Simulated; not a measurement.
**Run report: Hf20N20O7 (charge +2), single-point calculation (part 1 of 3)**

System: Hf20N20O7 (defect cell, 47 atoms in the cell, total charge +2).
Method: DFT PBE, scalar-relativistic, plane waves, PAW, spin-polarised.

The structure derives from a Materials Project entry.

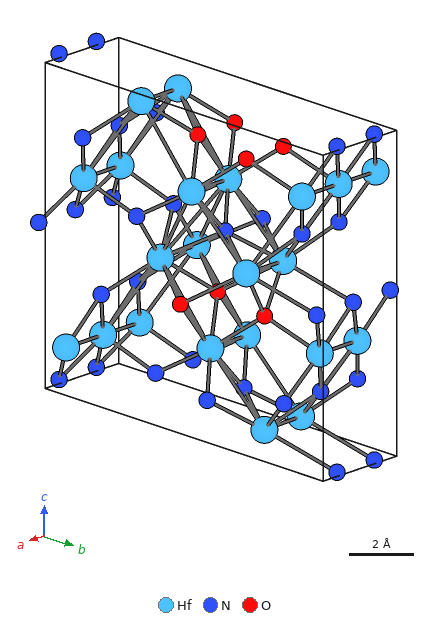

Fig. 1: The input geometry (ball-and-stick view of the cell of the calculation, seen slightly off an axis). An atom can appear more than once, as a periodic image.

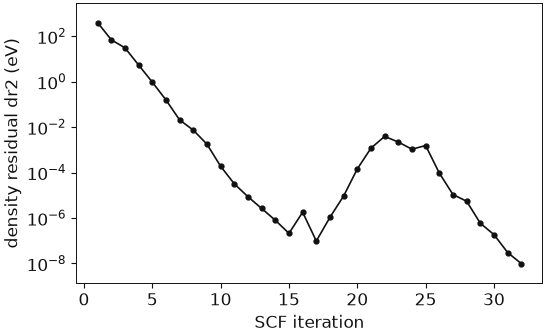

Fig. 2: Convergence of the self-consistent field: density residual dr2 against the SCF iteration. The residual falls unevenly and jumps up by a factor of two or more 6 times on the way down.

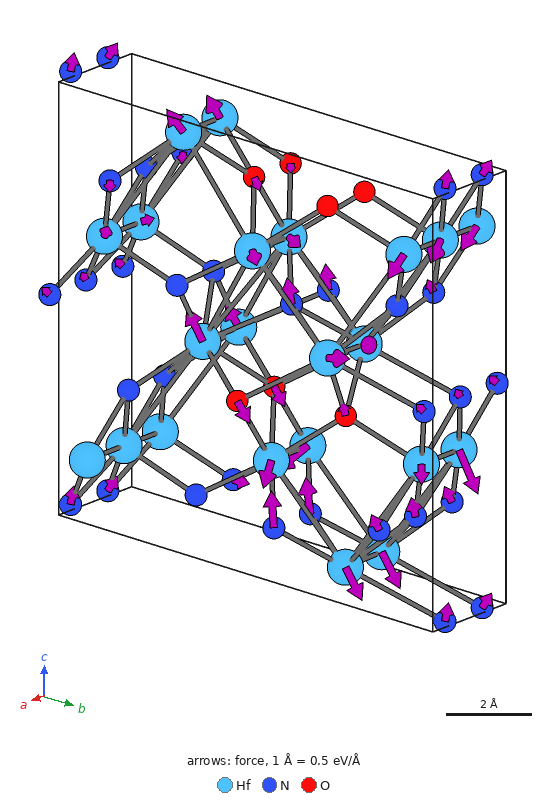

Fig. 3: Forces on the atoms as pink arrows (ball-and-stick view of the cell of the calculation, seen slightly off an axis). The largest act on Hf13 (0.58 eV/Å); Hf5, Hf17 (0.50 eV/Å); N35 (0.46 eV/Å); Hf7, Hf11 (0.45 eV/Å), among others. Atoms are counted from 1 in the order of the input and aren't labelled in the picture. 

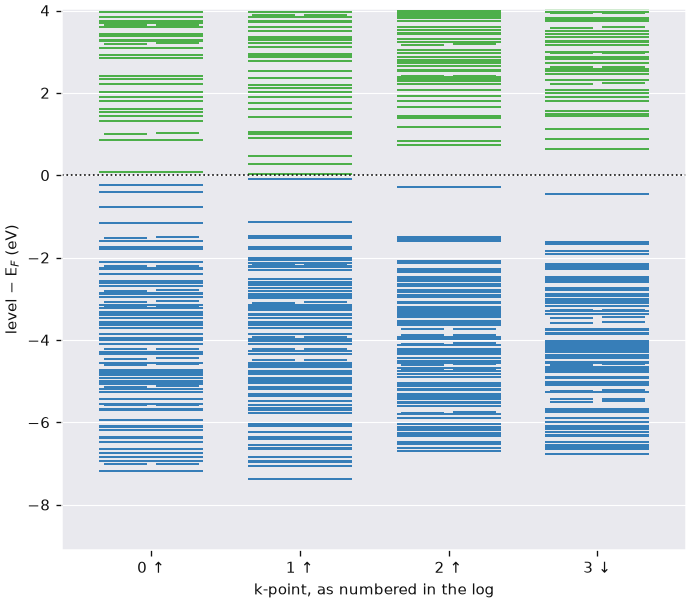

Fig. 4: Kohn–Sham levels near the Fermi level (dotted) at the few k-points that the log prints; levels within 0.02 eV of each other stand side by side. The system is metallic on the full mesh.

These pictures come from the run below.

**Input**
```yaml
crystal:
  lattice:
    - [0.0, -6.138284, 0.0]
    - [2.680269, 1.534571, 8.822701]
    - [-10.359552, 0.0, 0.0]
  atoms:
    - { symbol: Hf, position: [0.0196639782, 0.0804965606, 0.1500793166] }
    - { symbol: Hf, position: [0.2695851373, 0.0776295075, 0.6501799891] }
    - { symbol: Hf, position: [0.5209202497, 0.0815533128, 0.1510020021] }
    - { symbol: Hf, position: [0.7688498911, 0.0775390585, 0.6496454693] }
    - { symbol: Hf, position: [0.1754052122, 0.7024000807, 0.0510353478] }
    - { symbol: Hf, position: [0.4267949294, 0.7045364747, 0.5475464254], spin: 0.2 }
    - { symbol: Hf, position: [0.675483261, 0.70288349, 0.0481043784] }
    - { symbol: Hf, position: [0.9253469981, 0.7039132603, 0.5477205281], spin: 0.2 }
    - { symbol: Hf, position: [0.0748359423, 0.3007842944, 0.4545304779] }
    - { symbol: Hf, position: [0.3255796065, 0.2994277924, 0.9540337807] }
    - { symbol: Hf, position: [0.5762053829, 0.3026543971, 0.4549005053] }
    - { symbol: Hf, position: [0.8247736378, 0.2997595113, 0.9533717352] }
    - { symbol: Hf, position: [0.2296904591, 0.9193751684, 0.3487218566], spin: 0.2 }
    - { symbol: Hf, position: [0.4796537643, 0.9182938916, 0.8489071117] }
    - { symbol: Hf, position: [0.7286340088, 0.9163597452, 0.3472081179] }
    - { symbol: Hf, position: [0.9792814694, 0.9184894365, 0.8484633703] }
    - { symbol: Hf, position: [0.1239222157, 0.4948417373, 0.2365218106], spin: 0.2 }
    - { symbol: Hf, position: [0.3732450407, 0.493006634, 0.7344692781] }
    - { symbol: Hf, position: [0.6241118384, 0.4950939015, 0.2348096469] }
    - { symbol: Hf, position: [0.8734048677, 0.4933698693, 0.7348122382] }
    - { symbol: "N", position: [0.2460317902, 0.9844919706, 0.0025833783] }
    - { symbol: "N", position: [0.4913719456, 0.9737975214, 0.5023542281] }
    - { symbol: "N", position: [0.7457985857, 0.9827166566, 0.0029620662] }
    - { symbol: "N", position: [0.9956070977, 0.975703613, 0.5021559146] }
    - { symbol: "N", position: [0.0357582394, 0.1443500373, 0.8129626958] }
    - { symbol: "N", position: [0.5362857984, 0.1440863286, 0.8116108854] }
    - { symbol: "N", position: [0.2861625222, 0.1439037541, 0.3137938181] }
    - { symbol: "N", position: [0.7862255203, 0.145038066, 0.3134303994] }
    - { symbol: "N", position: [0.2119298521, 0.8484197639, 0.6917821612] }
    - { symbol: "N", position: [0.712112782, 0.8478904342, 0.6933142255] }
    - { symbol: "N", position: [0.4630419909, 0.8488786814, 0.1913083404] }
    - { symbol: "N", position: [0.9616911897, 0.8488261047, 0.1917104995] }
    - { symbol: "N", position: [0.1380999233, 0.5523299968, 0.6117832054] }
    - { symbol: "N", position: [0.6376544636, 0.5517569116, 0.6122812553] }
    - { symbol: "N", position: [0.3880636698, 0.5530500708, 0.1122177581] }
    - { symbol: "N", position: [0.8887354065, 0.5533681116, 0.1124596139] }
    - { symbol: "N", position: [0.0710116027, 0.2853390441, 0.0979246409] }
    - { symbol: "N", position: [0.3202397178, 0.2817486874, 0.594627067] }
    - { symbol: "N", position: [0.5711849788, 0.2839174133, 0.0949555738] }
    - { symbol: "N", position: [0.8201381192, 0.2814251577, 0.5946745204] }
    - { symbol: O, position: [0.4240571064, 0.7045310671, 0.8988583977] }
    - { symbol: O, position: [0.6765656869, 0.7041150771, 0.3977390215] }
    - { symbol: O, position: [0.9281600856, 0.7044396881, 0.8989615963] }
    - { symbol: O, position: [0.111495523, 0.4464866492, 0.874495757] }
    - { symbol: O, position: [0.6117689921, 0.4465505281, 0.8755703562] }
    - { symbol: O, position: [0.3584950635, 0.4508608241, 0.3756989328] }
    - { symbol: O, position: [0.8671714441, 0.4514176617, 0.376550437] }
magnetization:
  spin_polarized: true
total_charge: 2
basis:
  ecutwfc: 420
  fft_grid_basis: typed
kpoints:
  mp_grid: { grid: [2, 2, 1] }
hamiltonian:
  xc: pbe
  pseudopotentials: { kind: paw }
scf:
  occupations: { method: gaussian, width: 0.05 }
output:
  forces: true
  stress: false
  eigenvalues: true
  bader: true
  write_density: true
  volumetric_format: npy
  populations: true
```

Launched with:
```bash
dft run input.yaml --threads 4 --pin off --max-ram 10240MiB --backend cpu --events-out ev --progress --plain --runs-dir out
```

**Log**
```
Engine: dft, aarch64-unknown-linux-gnu
Pseudopotentials: kind: paw
Pseudopotential: Hf, paw, valence charge 26, recommended cutoff 420 eV (normal), Hf.paw
Pseudopotential: N, paw, valence charge 5, recommended cutoff 420 eV (normal), N.paw
Pseudopotential: O, paw, valence charge 6, recommended cutoff 420 eV (normal), O.paw
Functional definition: PBE
  parameter kappa = 0.804
  parameter beta = 0.06672455060314922
  exchange = pbe_x(kappa = kappa, mu = beta*pi^2/3)
  correlation = pbe_c(beta = beta)
Crystal: 47 atoms, lattice volume = 561.034 Å³
Basis set: ecut = 420 eV, 10957 PW (Γ), exchange–correlation on 90×128×144 points (8 copies of the dense FFT grid, shifted against one another)
Bands: 397, of which v1, the nominal top of the filled ones, is band 330 counted from 1 (329 counted from 0)
Symmetry: 1 space group operations
Space group: P1 (ITA 1), of the structure as read, at distance tolerance 8.2e-5 Å
Magnetic group: BNS 1.1 (UNI 1), of the structure as read, at distance tolerance 8.2e-5 Å
k-points: 4
Non-local potential: Hf, projectors of the file, l = 0: 3, l = 1: 2, l = 2: 2, l = 3: 3
Non-local potential: N, projectors of the file, l = 0: 2, l = 1: 2, l = 2: 1
Non-local potential: O, projectors of the file, l = 0: 2, l = 1: 2, l = 2: 1
PAW form: soft (Blöchl's): semilocal exchange-correlation on the pseudo side does not see the compensation charge
PAW one-centre angular grid: Hf, 590 points (default); XC on 64 Gauss nodes
PAW one-centre angular grid: N, 110 points (default); XC on 64 Gauss nodes
PAW one-centre angular grid: O, 110 points (default); XC on 64 Gauss nodes
Initial density: superposition of atomic densities (chi_scale 0.1, normalization cell, long waves kept (reshape's long-wave potential 0.83 eV rms))
Starting moments: Σ|m| = 0.8 μB on 4 of 47 sites
Initial wavefunctions: pseudopotential atomic-orbital guess
Functional: x = pbe(κ = 0.804, μ = 0.2195149727645171), c = pbe(β = 0.06672455060314922)
```

Timing: a run of the calculation behind this (47 atoms in its input) needed 5.2 min (wall time) on 4 threads of Arm Neoverse V2, with a peak memory of 4.2 GiB. The host was shared, so the time is rough. The program was a development build.
